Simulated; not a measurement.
# SiH2F: single-point calculation

System: SiH2F, multiplicity 2.
Method: UKS B3LYP-D4/def2-TZVPP.

The geometry comes from this level: PBE0-D4/def2-TZVP.

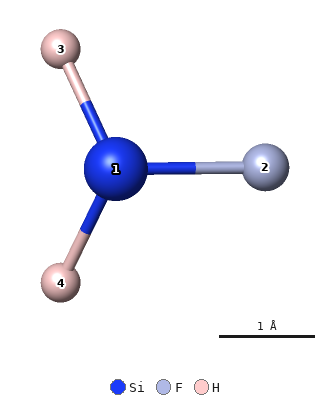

*The input geometry (ball-and-stick view, seen on its broad side; atoms are numbered from 1 in the order of the input).*

**Input**
```yaml
crystal:
  periodic: [false, false, false]
  atoms:
    - {symbol: Si, position_ang: [-0.805055, 1.266411, 0.034384]}
    - {symbol: F, position_ang: [-0.587586, 0.722610, -1.458484]}
    - {symbol: H, position_ang: [-1.446288, 2.607879, -0.057130]}
    - {symbol: H, position_ang: [-1.675806, 0.293989, 0.752261]}
basis:
  gaussian: {orbitals: def2-TZVPP}
magnetization: {spin_polarized: true, initial_magnetization: 1}
hamiltonian: {xc: {name: B3LYP}, dispersion: d4}
```

Hardware: 4 threads of Intel Xeon, 31 GiB of memory available, shared host.

Launched with:
```bash
dft run in.yaml --threads 4 --pin off --events-out ev --progress --plain --max-ram 9574MiB
```

**The program's output**
```
Functional definition: B3LYP
  name "B3LYP"
  cite "Stephens, Devlin, Chabalowski & Frisch, J. Phys. Chem. 98, 11623 (1994) doi:10.1021/j100096a001"
  cite "Becke, Phys. Rev. A 38, 3098 (1988) doi:10.1103/PhysRevA.38.3098"
  cite "Lee, Yang & Parr, Phys. Rev. B 37, 785 (1988) doi:10.1103/PhysRevB.37.785"
  cite "Vosko, Wilk & Nusair, Can. J. Phys. 58, 1200 (1980) doi:10.1139/p80-159"
  parameter a0 = 0.2
  parameter ax = 0.72
  parameter ac = 0.81
  exchange = (1 - a0 - ax)*slater_x + ax*b88_x + a0*exact_x
  correlation = (1 - ac)*vwn_rpa_c + ac*lyp_c
565 factors; their error is unknown
mean field evaluation 1: about -10627.4541 eV, gradient 2.4e1 eV
mean field evaluation 2: about -10624.1292 eV, gradient 4.3e1 eV
mean field evaluation 4: about -10629.1256 eV, gradient 5.0e-1 eV
mean field evaluation 8: about -10629.1448 eV, gradient 8.8e-3 eV
mean field -10629.14475911 eV, -390.6138652043 hartree, gradient 2.3e-5 eV, S^2 0.751539; 0 other end points of the search recorded, 0 dependent functions left out
reference -10629.14495308 eV, -390.6138723326 hartree; 13, 12 occupied and 88, 89 virtual orbitals, 565 factors
Total energy: -10629.20842508 eV, -390.6162048855 hartree
```

**Results in brief**

```csv
quantity,value
outcome,converged
total energy,−10629.2084 eV
mean-field energy,−10629.1450 eV
dispersion energy,−0.0635 eV
⟨S²⟩,0.752
SCF solution under orbital rotations,stable
peak memory,0.39 GiB
```

The B3LYP-D4/def2-TZVPP run behind this (4 atoms in its input) took 0.35 s on 4 threads of Intel Xeon 6975P-C. The machine was shared with other jobs. The program was a development build.
